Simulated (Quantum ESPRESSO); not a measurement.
## Band extrema and thermoelectric coefficients of KI

Aim: where do the bands of KI have their extrema, how heavy are electrons and holes, and what Seebeck coefficient follows?

Main program and level: Quantum ESPRESSO 7.5; DFT LDA, scalar-relativistic, plane waves, PseudoDojo norm-conserving pseudopotentials.

### Step 1. The structure

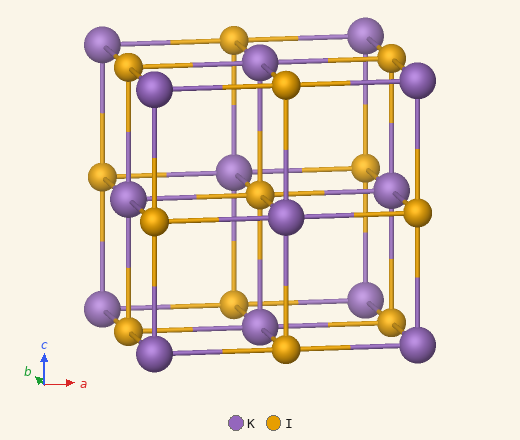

Start, viewed slightly off an axis; potassium purple, iodine orange. This picture shows the conventional cell, with its axes. Some periodic images of atoms are drawn too.

### Step 2. A first look on a coarse mesh

A cheap first run: it tells metal from semiconductor and sets the mesh and the occupations of what follows.

Contents of probe.in:

```
&CONTROL
  calculation = 'scf'
  prefix      = 'x'
  outdir      = './tmp'
  pseudo_dir  = './pseudo'
  tprnfor     = .true.
  tstress     = .true.
  verbosity   = 'high'
/
&SYSTEM
  ibrav       = 0
  nat         = 2
  ntyp        = 2
  ecutwfc     = 72.0
  occupations = 'smearing'
  smearing    = 'gaussian'
  degauss     = 0.01
/
&ELECTRONS
  conv_thr         = 1.0d-07
  mixing_beta      = 0.7
  electron_maxstep = 100
/
ATOMIC_SPECIES
 K      39.0983  K.upf
 I     126.9045  I.upf
CELL_PARAMETERS angstrom
     0.000000000    3.532775000    3.532775000
     3.532775000    0.000000000    3.532775000
     3.532775000    3.532775000    0.000000000
ATOMIC_POSITIONS crystal
 K      0.000000000   0.000000000   0.000000000
 I      0.500000000   0.500000000   0.500000000
K_POINTS automatic
 4 4 4 0 0 0
```

Started as:

```
> OMP_NUM_THREADS=1 mpirun -n 8 pw.x -nk 8 -in probe.in > probe.out
```

Log:

```text
Program PWSCF v.7.5

     This program is part of the open-source Quantum ESPRESSO suite
     for quantum simulation of materials; please cite
         "P. Giannozzi et al., J. Phys.:Condens. Matter 21 395502 (2009);
         "P. Giannozzi et al., J. Phys.:Condens. Matter 29 465901 (2017);
         "P. Giannozzi et al., J. Chem. Phys. 152 154105 (2020);
     in publications or presentations arising from this work. More details at

     Message from routine setup:
     using ibrav=0 with symmetry is DISCOURAGED, use correct ibrav instead

     G-vector sticks info
     --------------------
     sticks:   dense  smooth     PW     G-vecs:    dense   smooth      PW
     Sum        1777    1777    499                49229    49229    7391

     Using Slab Decomposition

     bravais-lattice index     =            0
     lattice parameter (alat)  =       9.4413  a.u.
     unit-cell volume          =     595.0789 (a.u.)^3
     number of atoms/cell      =            2
     number of atomic types    =            2
     number of electrons       =        16.00
     number of Kohn-Sham states=           12
     kinetic-energy cutoff     =      72.0000  Ry
     charge density cutoff     =     288.0000  Ry
     scf convergence threshold =      1.0E-07
     mixing beta               =       0.7000
     number of iterations used =            8  plain     mixing
     Exchange-correlation= SLA  PW   NOGX NOGC
                           (   1   4   0   0   0   0   0)

     celldm(1)=   9.441258  celldm(2)=   0.000000  celldm(3)=   0.000000
     celldm(4)=   0.000000  celldm(5)=   0.000000  celldm(6)=   0.000000

     crystal axes: (cart. coord. in units of alat)
               a(1) = (   0.000000   0.707107   0.707107 )
               a(2) = (   0.707107   0.000000   0.707107 )
               a(3) = (   0.707107   0.707107   0.000000 )

     reciprocal axes: (cart. coord. in units 2 pi/alat)
               b(1) = ( -0.707107  0.707107  0.707107 )
               b(2) = (  0.707107 -0.707107  0.707107 )
               b(3) = (  0.707107  0.707107 -0.707107 )

     PseudoPot. # 1 for K  read from file:
     ./pseudo/K.upf
     Pseudo is Norm-conserving + core correction, Zval =  9.0
     Using radial grid of 2170 points,  6 beta functions with:
                l(1) =   0
                l(2) =   0
                l(3) =   1
                l(4) =   1
                l(5) =   2
                l(6) =   2

     PseudoPot. # 2 for I  read from file:
     ./pseudo/I.upf
     Pseudo is Norm-conserving + core correction, Zval =  7.0
     Using radial grid of 1182 points,  6 beta functions with:
                l(1) =   0
                l(2) =   0
                l(3) =   1
                l(4) =   1
                l(5) =   2
                l(6) =   2

     atomic species   valence    mass     pseudopotential
     K                 9.00    39.09830     K ( 1.00)
     I                 7.00   126.90450     I ( 1.00)

     48 Sym. Ops., with inversion, found

                                    s                        frac. trans.

      isym =  1     identity

 cryst.   s( 1) = (     1          0          0      )
                  (     0          1          0      )
                  (     0          0          1      )

 cart.    s( 1) = (  1.0000000 -0.0000000  0.0000000 )
                  ( -0.0000000  1.0000000  0.0000000 )
                  ( -0.0000000  0.0000000  1.0000000 )

      isym =  2     180 deg rotation - cart. axis [0,0,1]

 cryst.   s( 2) = (     0          1         -1      )
                  (     1          0         -1      )
                  (     0          0         -1      )

 cart.    s( 2) = ( -1.0000000  0.0000000  0.0000000 )
                  (  0.0000000 -1.0000000  0.0000000 )
                  (  0.0000000 -0.0000000  1.0000000 )

      isym =  3     180 deg rotation - cart. axis [0,1,0]

 cryst.   s( 3) = (     0         -1          1      )
                  (     0         -1          0      )
                  (     1         -1          0      )

 cart.    s( 3) = ( -1.0000000 -0.0000000 -0.0000000 )
                  (  0.0000000  1.0000000 -0.0000000 )
                  (  0.0000000  0.0000000 -1.0000000 )

      isym =  4     180 deg rotation - cart. axis [1,0,0]

 cryst.   s( 4) = (    -1          0          0      )
                  (    -1          0          1      )
                  (    -1          1          0      )

 cart.    s( 4) = (  1.0000000  0.0000000 -0.0000000 )
                  ( -0.0000000 -1.0000000 -0.0000000 )
                  ( -0.0000000 -0.0000000 -1.0000000 )

      isym =  5     180 deg rotation - cart. axis [1,1,0]

 cryst.   s( 5) = (    -1          0          1      )
[...]
cart.    s( 5) = ( -0.0000000  1.0000000 -0.0000000 )
[...]
isym =  6     180 deg rotation - cart. axis [1,-1,0]

 cryst.   s( 6) = (     0         -1          0      )
[...]
cart.    s( 6) = (  0.0000000 -1.0000000 -0.0000000 )
[...]
isym =  7      90 deg rotation - cart. axis [0,0,-1]

 cryst.   s( 7) = (     0          1          0      )
[...]
cart.    s( 7) = (  0.0000000  1.0000000  0.0000000 )
[...]
isym =  8      90 deg rotation - cart. axis [0,0,1]

 cryst.   s( 8) = (     1          0         -1      )
[...]
cart.    s( 8) = ( -0.0000000 -1.0000000  0.0000000 )
[...]
isym =  9     180 deg rotation - cart. axis [1,0,1]

 cryst.   s( 9) = (    -1          1          0      )
[...]
cart.    s( 9) = (  0.0000000  0.0000000  1.0000000 )
[...]
isym = 10     180 deg rotation - cart. axis [-1,0,1]

 cryst.   s(10) = (     0          0         -1      )
[...]
cart.    s(10) = ( -0.0000000  0.0000000 -1.0000000 )
[...]
isym = 11      90 deg rotation - cart. axis [0,1,0]

 cryst.   s(11) = (     0          0          1      )
[...]
cart.    s(11) = ( -0.0000000 -0.0000000  1.0000000 )
[...]
isym = 12      90 deg rotation - cart. axis [0,-1,0]

 cryst.   s(12) = (     1         -1          0      )
[...]
cart.    s(12) = (  0.0000000 -0.0000000 -1.0000000 )
[...]
isym = 13     180 deg rotation - cart. axis [0,1,1]

 cryst.   s(13) = (     1          0          0      )
[...]
cart.    s(13) = ( -1.0000000  0.0000000 -0.0000000 )
[...]
---- Real-time Memory Report at c_bands before calling an iterative solver
            78 MiB given to the printing process from OS
            51 MiB allocation reported by mallinfo(arena+hblkhd)
------------------
     ethr =  5.55E-07,  avg # of iterations =  6.8

     total energy              =     -86.08744844 Ry
     estimated scf accuracy    <       0.00000255 Ry

     iteration #  5     ecut=    72.00 Ry     beta= 0.70
     Davidson diagonalization with overlap

---- Real-time Memory Report at c_bands before calling an iterative solver
            80 MiB given to the printing process from OS
            53 MiB allocation reported by mallinfo(arena+hblkhd)
------------------
     ethr =  1.60E-08,  avg # of iterations =  2.8

     End of self-consistent calculation

          k = 0.0000 0.0000 0.0000 (  6183 PWs)   bands (ev):

   -27.0811 -10.7635 -10.7635 -10.7635  -9.5112   1.1097   1.1097   1.1097
     4.7114   7.4085   7.4085   7.4086

     occupation numbers
     1.0000   1.0000   1.0000   1.0000   1.0000   1.0000   1.0000   1.0000
     0.0000   0.0000   0.0000   0.0000

          k = 0.1768 0.1768-0.1768 (  6120 PWs)   bands (ev):

   -27.0800 -10.8575 -10.7649 -10.7649  -9.3537   0.3033   0.9249   0.9249
     5.8520   7.4532   8.0260   8.0260

     occupation numbers
     1.0000   1.0000   1.0000   1.0000   1.0000   1.0000   1.0000   1.0000
     0.0000   0.0000   0.0000   0.0000

          k =-0.3536-0.3536 0.3536 (  6164 PWs)   bands (ev):

   -27.0789 -10.9360 -10.7663 -10.7663  -9.2090  -0.2739   0.7581   0.7581
     6.3574   8.5566   9.0902   9.0903

     occupation numbers
     1.0000   1.0000   1.0000   1.0000   1.0000   1.0000   1.0000   1.0000
     0.0000   0.0000   0.0000   0.0000

          k = 0.3536 0.0000 0.0000 (  6126 PWs)   bands (ev):

   -27.0796 -10.8323 -10.7734 -10.7734  -9.3687   0.2828   0.8961   0.8961
     6.0857   6.4072   8.8048   9.0131

     occupation numbers
     1.0000   1.0000   1.0000   1.0000   1.0000   1.0000   1.0000   1.0000
     0.0000   0.0000   0.0000   0.0000

          k =-0.1768-0.5303 0.5303 (  6132 PWs)   bands (ev):

   -27.0785 -10.8688 -10.7842 -10.7749  -9.2854   0.0307   0.5432   0.7438
     6.5309   7.5519   8.2077   9.2162

     occupation numbers
     1.0000   1.0000   1.0000   1.0000   1.0000   1.0000   1.0000   1.0000
     0.0000   0.0000   0.0000   0.0000

          k = 0.0000-0.3536 0.3536 (  6141 PWs)   bands (ev):

   -27.0789 -10.8842 -10.7857 -10.7664  -9.2699   0.0309   0.5869   0.7688
     6.9821   7.4124   8.1077   8.6376

     occupation numbers
     1.0000   1.0000   1.0000   1.0000   1.0000   1.0000   1.0000   1.0000
     0.0000   0.0000   0.0000   0.0000

          k =-0.7071 0.0000 0.0000 (  6130 PWs)   bands (ev):

   -27.0781 -10.8131 -10.7835 -10.7835  -9.3684   0.0738   0.7308   0.7308
     5.8076   6.5912   9.6055   9.6096

     occupation numbers
     1.0000   1.0000   1.0000   1.0000   1.0000   1.0000   1.0000   1.0000
     0.0000   0.0000   0.0000   0.0000

          k =-0.7071 0.3536 0.0000 (  6080 PWs)   bands (ev):

   -27.0781 -10.8239 -10.7982 -10.7982  -9.3004   0.3521   0.3521   0.4809
     7.3512   7.3513   7.5033   9.0271

     occupation numbers
     1.0000   1.0000   1.0000   1.0000   1.0000   1.0000   1.0000   1.0000
     0.0000   0.0000   0.0000   0.0000

     the Fermi energy is     3.5805 ev

!    total energy              =     -86.08744974 Ry
     estimated scf accuracy    <       0.00000008 Ry
     smearing contrib. (-TS)   =      -0.00000000 Ry
     internal energy E=F+TS    =     -86.08744974 Ry

     The total energy is F=E-TS. E is the sum of the following terms:
     one-electron contribution =     -29.81039268 Ry
     hartree contribution      =      19.04931185 Ry
     xc contribution           =     -20.40269332 Ry
     ewald contribution        =     -54.92367560 Ry

     convergence has been achieved in   5 iterations

     Forces acting on atoms (cartesian axes, Ry/au):

     atom    1 type  1   force =    -0.00000000   -0.00000000   -0.00000000
     atom    2 type  2   force =    -0.00000000   -0.00000000   -0.00000000
     The non-local contrib.  to forces
     atom    1 type  1   force =     0.00000000   -0.00000000    0.00000000
     atom    2 type  2   force =    -0.00000000    0.00000000   -0.00000000
     The ionic contribution  to forces
     atom    1 type  1   force =     0.00000000    0.00000000    0.00000000
     atom    2 type  2   force =     0.00000000   -0.00000000    0.00000000
     The local contribution  to forces
     atom    1 type  1   force =     0.00000000   -0.00000000    0.00000000
     atom    2 type  2   force =    -0.00000000   -0.00000000   -0.00000000
     The core correction contribution to forces
     atom    1 type  1   force =     0.00000000    0.00000000    0.00000000
     atom    2 type  2   force =    -0.00000000    0.00000000   -0.00000000
     The Hubbard contrib.    to forces
     atom    1 type  1   force =     0.00000000    0.00000000    0.00000000
     atom    2 type  2   force =     0.00000000    0.00000000    0.00000000
     The SCF correction term to forces
     atom    1 type  1   force =    -0.00000000   -0.00000000   -0.00000000
     atom    2 type  2   force =     0.00000000   -0.00000000   -0.00000000

     Total force =     0.000000     Total SCF correction =     0.000000

     Computing stress (Cartesian axis) and pressure

          total   stress  (Ry/bohr**3)                   (kbar)     P=      -13.13
  -0.00008927  -0.00000000  -0.00000000          -13.13       -0.00       -0.00
  -0.00000000  -0.00008927  -0.00000000           -0.00      -13.13       -0.00
  -0.00000000  -0.00000000  -0.00008927           -0.00       -0.00      -13.13

     kinetic stress (kbar)   4422.38     -0.00      0.00
                               -0.00   4422.38      0.00
                                0.00      0.00   4422.38

     local   stress (kbar)  -4345.77     -0.00      0.00
                               -0.00  -4345.77     -0.00
                                0.00     -0.00  -4345.77

     nonloc. stress (kbar)   4202.57      0.00     -0.00
                                0.00   4202.57      0.00
                               -0.00      0.00   4202.57

     hartree stress (kbar)   1569.68      0.00      0.00
                                0.00   1569.68      0.00
                                0.00      0.00   1569.68

     exc-cor stress (kbar)    550.51      0.00      0.00
                                0.00    550.51      0.00
                                0.00      0.00    550.51

     corecor stress (kbar)  -1886.74     -0.00     -0.00
                               -0.00  -1886.74     -0.00
                               -0.00     -0.00  -1886.74

     ewald   stress (kbar)  -4525.76      0.00     -0.00
                                0.00  -4525.76      0.00
                               -0.00      0.00  -4525.76

     hubbard stress (kbar)      0.00      0.00      0.00
                                0.00      0.00      0.00
                                0.00      0.00      0.00

     DFT-D   stress (kbar)      0.00      0.00      0.00
[...]
XDM     stress (kbar)      0.00      0.00      0.00
[...]
dft-nl  stress (kbar)      0.00      0.00      0.00
                                0.00      0.00      0.00
                                0.00      0.00      0.00

     TS-vdW  stress (kbar)      0.00      0.00      0.00
                                0.00      0.00      0.00
                                0.00      0.00      0.00

     MDB     stress (kbar)      0.00      0.00      0.00
                                0.00      0.00      0.00
                                0.00      0.00      0.00

     3D-RISM stress (kbar)      0.00      0.00      0.00
                                0.00      0.00      0.00
                                0.00      0.00      0.00

     Writing all to output data dir ./tmp/x.save/ :
     XML data file, charge density, pseudopotentials, collected wavefunctions

   JOB DONE.
```

Run time: 2.3 s. Hardware: 8 MPI ranks of Intel Xeon 6975P-C (Granite Rapids), shared host; peak memory 0.08 GiB.

A gap read on the k-mesh alone can miss the band edges.

Numbers from this step:

- free energy: -1171.2794 eV
- energy per atom: -585.6397 eV
- volume per atom: 44.09 Å³
- pressure: -1.313 GPa
- gap on the ground-state mesh: 3.602 eV

The cell starts stretched (-1.3 GPa), and the mesh shows a gap of 3.60 eV.

[end of part 1 of 3]

[Launcher and loader lines and one remark on files are left out of these logs.]

[Logs are printed without paths, hosts, clocks, repeated set-up lines and the standing remarks that a program may print on its own settings, such as how far it seeks lower states.]

[Hosts, paths, dates, database ids (printed as entryN), source tags and the programs' standing remarks are cut or masked in the printed files.]
